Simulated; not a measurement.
**Be: single points about a listed cell**

A set of self-consistent runs on Be under further strains and shifts, swapped elements, other functionals, to map its energy surface near the listed cell.

Method: DFT PBE, scalar-relativistic, plane waves, PAW.

## Step 1: Starting point

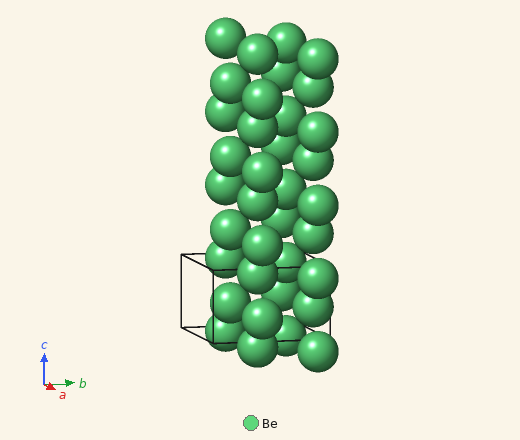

Start, viewed slightly off an axis; beryllium green. 2×1×4 cells are drawn. Atoms on the faces are drawn again on the opposite ones.

As a file:

```
CELL_PARAMETERS angstrom
3.74681 0.00000 0.00000
0.00000 3.74681 0.00000
0.00000 0.00000 2.28128
ATOMIC_POSITIONS crystal
Be 0.29741 0.29741 0.00000
Be 0.70259 0.70259 0.00000
Be 0.20259 0.79741 0.50000
Be 0.79741 0.20259 0.50000
```

The structure comes from the Materials Project (structure only).

## Step 2: Functional and cell changed: PBEsol

Against the listed cell: strain xx, yy, zz, yz, xz, xy = -3.7, -3.7, -2.2, +0.0, +0.0, +0.0 %; atoms moved by 0.06 Å root mean square, at most 0.06 Å.

The input, input.yaml:

```yaml
crystal:
  lattice:
    - [3.6097555439, 0.0, 0.0]
    - [0.0, 3.6097555439, 0.0]
    - [0.0, 0.0, 2.2320499776]
  atoms:
    - { symbol: Be, position: [0.2860846712, 0.2860846712, 0.0] }
    - { symbol: Be, position: [0.7139153288, 0.7139153288, 0.0] }
    - { symbol: Be, position: [0.2139153288, 0.7860846712, 0.5] }
    - { symbol: Be, position: [0.7860846712, 0.2139153288, 0.5] }
basis:
  ecutwfc: 420
kpoints:
  mp_grid: { grid: [12, 12, 18] }
hamiltonian:
  xc: pbesol
scf:
  occupations: { method: gaussian, width: 0.1 }
output:
  forces: true
  stress: true
  eigenvalues: true
```

Launch:

```console
dft run input.yaml --threads 1 --pin off --max-ram 1331MiB --backend cpu --events-out ev --progress --plain --runs-dir out
```

Output (excerpt; [...] marks lines left out):

```text
Warning: RAYON_NUM_THREADS=1 ignored (pool sized by the plan → 1); use --threads N
[...]
Pseudopotentials: kind: paw
Pseudopotential: Be, paw, valence charge 2, recommended cutoff 420 eV (normal), Be.paw
Functional definition: PBEsol
[...]
Crystal: 4 atoms, lattice volume = 29.084 Å³
Basis set: ecut = 420 eV, 551 PW (Γ), exchange–correlation on 50×50×30 points (8 copies of the dense FFT grid, shifted against one another)
Bands: 8, of which v1, the nominal top of the filled ones, is band 4 counted from 1 (3 counted from 0)
Symmetry: 16 space group operations
Space group: P42/mnm (ITA 136), of the structure as read, at distance tolerance 3.1e-5 Å
k-points: 280 of 2592
[...]
SCF iter   1: F=—  HF=-361.068663 eV  |F-HF|=—  |Δ(HF+E_count)|=         —  Δρ=1.88e-3  dr2=6.33e-4  ethr=1.77e-3  ⟨swp⟩=5.4  Hψ=16186  notcnv=0
[...]
SCF iter   6: F=-361.068377 eV  HF=-361.068377 eV  |F-HF|=1.71e-13  |Δ(HF+E_count)|=  1.76e-11  Δρ=4.18e-8  dr2=5.87e-13  ethr=1.00e-12  ⟨swp⟩=1.0  Hψ=6693  notcnv=0
[...]
SCF converged after 6 iterations
Free energy (F): -361.068377 eV
[...]
E sigma→0 (E₀):  -361.067275 eV
Entropy (-TS):   -0.002203 eV (-0.551 meV/atom)
Fermi energy:    8.948212 eV
[...]
--- Forces (eV/Å), atoms counted from 1 ---
  atom   1  Be     0.18719336     0.18719336     0.00000000
  atom   2  Be    -0.18719336    -0.18719336     0.00000000
  atom   3  Be    -0.18719336     0.18719336     0.00000000
  atom   4  Be     0.18719336    -0.18719336     0.00000000
[...]
--- Stress (GPa, compression-positive) ---
       10.116429       0.000000       0.000000
        0.000000      10.116429       0.000000
        0.000000       0.000000      13.994583
  P = ⅓ Tr σ = 11.4091 GPa (114.091 kbar)
--- Band table (eV; the first three rows and the last of 280) ---
  k-point 0: bands = ["-2.8886", "3.5291", "3.8516", "8.4022", "8.4022", "13.5661", "13.5661", "17.3214"]
[...]
```

It took 7.5 s on 1 thread of an x86-64 CPU, shared host; peak memory 0.36 GiB.

## Step 3: Changing settings: basis.precision f64, mp_grid.grid [4, 4, 6], xc revpbe, eigensolver.kind davidson, ecutwfc left out

Edit input.yaml of step 2 so:

```diff
@@ -11,12 +11,13 @@
 basis:
-  ecutwfc: 420
+  precision: f64
 kpoints:
-  mp_grid: { grid: [12, 12, 18] }
+  mp_grid: { grid: [4, 4, 6] }
 hamiltonian:
-  xc: pbesol
+  xc: revpbe
 scf:
   occupations: { method: gaussian, width: 0.1 }
+  eigensolver: { kind: davidson }
 output:
   forces: true
+  eigenvalues: true
   stress: true
-  eigenvalues: true
```

Launch:

```console
dft run input.yaml --threads 1 --pin off --max-ram 1331MiB --backend cpu --events-out ev --progress --plain --runs-dir out
```

Output (excerpt; [...] marks lines left out):

```text
Warning: RAYON_NUM_THREADS=1 ignored (pool sized by the plan → 1); use --threads N
[...]
[... 2 set-up lines as earlier in the session ...]
Functional definition: revPBE
[...]
Crystal: 4 atoms, lattice volume = 29.084 Å³
Basis set: ecut = 420 eV, 551 PW (Γ), exchange–correlation on 50×50×30 points (8 copies of the dense FFT grid, shifted against one another)
Bands: 8, of which v1, the nominal top of the filled ones, is band 4 counted from 1 (3 counted from 0)
[... 2 set-up lines as earlier in the session ...]
k-points: 24 of 96
[...]
SCF iter   1: F=—  HF=-373.350438 eV  |F-HF|=—  |Δ(HF+E_count)|=         —  Δρ=2.75e-3  dr2=1.40e-3  ethr=1.77e-3  ⟨swp⟩=7.1  Hψ=980  notcnv=0
[...]
SCF iter   6: F=-373.350925 eV  HF=-373.350925 eV  |F-HF|=0.00e0  |Δ(HF+E_count)|=  2.60e-11  Δρ=7.09e-8  dr2=1.00e-12  ethr=1.00e-12  ⟨swp⟩=3.2  Hψ=335  notcnv=0
[...]
SCF converged after 6 iterations
Free energy (F): -373.350925 eV
[...]
E sigma→0 (E₀):  -373.349729 eV
Entropy (-TS):   -0.002393 eV (-0.598 meV/atom)
Fermi energy:    8.874322 eV
[...]
--- Forces (eV/Å), atoms counted from 1 ---
  atom   1  Be     0.21475196     0.21475196     0.00000000
  atom   2  Be    -0.21475196    -0.21475196     0.00000000
  atom   3  Be    -0.21475196     0.21475196     0.00000000
  atom   4  Be     0.21475196    -0.21475196     0.00000000
[...]
--- Stress (GPa, compression-positive) ---
       14.980490       0.000000       0.000000
        0.000000      14.980490       0.000000
        0.000000       0.000000      19.315160
  P = ⅓ Tr σ = 16.4254 GPa (164.254 kbar)
--- Band table (eV; the first three rows and the last of 24) ---
  k-point 0: bands = ["-2.8455", "3.6472", "3.9803", "8.4832", "8.4832", "13.7163", "13.7163"]
[...]
```

It took 1.3 s on 1 thread of an x86-64 CPU, shared host; peak memory 0.27 GiB.

| run | ending | energy change | pressure (GPa) | gap (eV) | force (eV/Å) | cycles | time |
| --- | --- | --- | --- | --- | --- | --- | --- |
| step 2 | converged | - | 11.4 | 0.00 | 0.26 | 6 | 7.5 s |
| variant | converged | not comparable | 16.4 | 0.00 | 0.30 | 6 | 1.3 s |

A change of functional puts the total energy on another scale; the pressure goes from 11.4 to 16.4 GPa and the largest force goes from 0.26 to 0.30 eV/Å. The k-point mesh changed too. Cost: 1.3 s against 7.5 s.

## Step 4: Substitution of an element, cell strained: Be → Ca, first probe

Against the listed cell: Ca takes all sites of Be, and lengths are scaled by 1.500 as a first guess of the size; strain xx, yy, zz, yz, xz, xy = -6.6, -6.6, +2.4, +0.0, +0.0, +0.0 %; atoms moved by 0.03 Å root mean square, at most 0.03 Å.

The input, input.yaml:

```yaml
crystal:
  lattice:
    - [5.2476565499, 0.0, 0.0]
    - [0.0, 5.2476565499, 0.0]
    - [0.0, 0.0, 3.5030537232]
  atoms:
    - { symbol: Ca, position: [0.2917463356, 0.2917463356, 0.0] }
    - { symbol: Ca, position: [0.7082536644, 0.7082536644, 0.0] }
    - { symbol: Ca, position: [0.2082536644, 0.7917463356, 0.5] }
    - { symbol: Ca, position: [0.7917463356, 0.2082536644, 0.5] }
basis:
  ecutwfc: 420
kpoints:
  mp_grid: { grid: [4, 4, 6] }
hamiltonian:
  xc: pbe
scf:
  occupations: { method: gaussian, width: 0.1 }
output:
  forces: true
  stress: true
  eigenvalues: true
```

Launch:

```console
dft run input.yaml --threads 1 --pin off --max-ram 1331MiB --backend cpu --events-out ev --progress --plain --runs-dir out
```

Output (excerpt; [...] marks lines left out):

```text
[...]
SCF converged after 6 iterations
Free energy (F): -7263.871547 eV
[...]
E sigma→0 (E₀):  -7263.860879 eV
Entropy (-TS):   -0.021337 eV (-5.334 meV/atom)
Fermi energy:    9.927588 eV
[...]
--- Forces (eV/Å), atoms counted from 1 ---
  atom   1  Ca    -0.28699755    -0.28699755     0.00000000
  atom   2  Ca     0.28699755     0.28699755    -0.00000000
  atom   3  Ca     0.28699755    -0.28699755    -0.00000000
  atom   4  Ca    -0.28699755     0.28699755     0.00000000
[...]
--- Stress (GPa, compression-positive) ---
       22.559501       0.000000       0.000000
        0.000000      22.559501       0.000000
        0.000000       0.000000      20.971213
  P = ⅓ Tr σ = 22.0301 GPa (220.301 kbar)
--- Band table (eV; the first three rows and the last of 24) ---
  k-point 0: bands = ["-30.9885", "-30.8134", "-30.8134", "-30.7442", "-12.5788", "-12.3944", "-12.1656", "-12.1656", "-12.0653", "-11.7875", "-11.7840", "-11.7840", "-11.5985", "-11.5981", "-11.5754", "-11.5754", "5.2317", "8.7373", "8.7373", "9.1710", "9.3457", "10.7241", "11.3876", "11.6591"]
[...]
```

Wall time 4.5 s (1 thread of an x86-64 CPU, shared host); peak memory 0.35 GiB.

## Step 5: Substitution of an element, cell strained: Be → Ca

Edit input.yaml of step 4 so:

```diff
@@ -13,3 +13,3 @@
 kpoints:
-  mp_grid: { grid: [4, 4, 6] }
+  mp_grid: { grid: [8, 8, 12] }
 hamiltonian:
```

Launch:

```console
dft run input.yaml --threads 1 --pin off --max-ram 1331MiB --backend cpu --events-out ev --progress --plain --runs-dir out
```

Output (excerpt; [...] marks lines left out):

```text
Warning: RAYON_NUM_THREADS=1 ignored (pool sized by the plan → 1); use --threads N
[...]
[... 1 set-up line as earlier in the session ...]
Pseudopotential: Ca, paw, valence charge 10, recommended cutoff 420 eV (normal), Ca.paw
Functional definition: PBE
[...]
Crystal: 4 atoms, lattice volume = 96.467 Å³
Basis set: ecut = 420 eV, 1899 PW (Γ), exchange–correlation on 72×72×48 points (8 copies of the dense FFT grid, shifted against one another)
Bands: 24, of which v1, the nominal top of the filled ones, is band 20 counted from 1 (19 counted from 0)
[... 1 set-up line as earlier in the session ...]
Space group: P42/mnm (ITA 136), of the structure as read, at distance tolerance 4.6e-5 Å
k-points: 105 of 768
[...]
SCF iter   1: F=—  HF=-7263.869466 eV  |F-HF|=—  |Δ(HF+E_count)|=         —  Δρ=2.89e-3  dr2=1.04e-2  ethr=1.77e-3  ⟨swp⟩=6.1  Hψ=11365  notcnv=0
[...]
SCF iter   6: F=-7263.869186 eV  HF=-7263.869186 eV  |F-HF|=1.87e-9  |Δ(HF+E_count)|=   1.70e-8  Δρ=1.83e-6  dr2=5.20e-9  ethr=2.50e-10  ⟨swp⟩=4.6  Hψ=9170  notcnv=0
[...]
SCF converged after 6 iterations
Free energy (F): -7263.869186 eV
[...]
E sigma→0 (E₀):  -7263.859754 eV
Entropy (-TS):   -0.018864 eV (-4.716 meV/atom)
Fermi energy:    9.880890 eV
[...]
--- Forces (eV/Å), atoms counted from 1 ---
  atom   1  Ca    -0.27386016    -0.27386016     0.00000000
  atom   2  Ca     0.27386016     0.27386016    -0.00000000
  atom   3  Ca     0.27386016    -0.27386016    -0.00000000
  atom   4  Ca    -0.27386016     0.27386016     0.00000000
[...]
--- Stress (GPa, compression-positive) ---
       22.486690       0.000000       0.000000
        0.000000      22.486690       0.000000
        0.000000       0.000000      21.136956
  P = ⅓ Tr σ = 22.0368 GPa (220.368 kbar)
--- Band table (eV; the first three rows and the last of 105) ---
[... band rows left out ...]
[...]
```

Run time: 17 s. Hardware: 1 thread of an x86-64 CPU, shared host; peak memory 0.46 GiB.

[end of part 1 of 2]
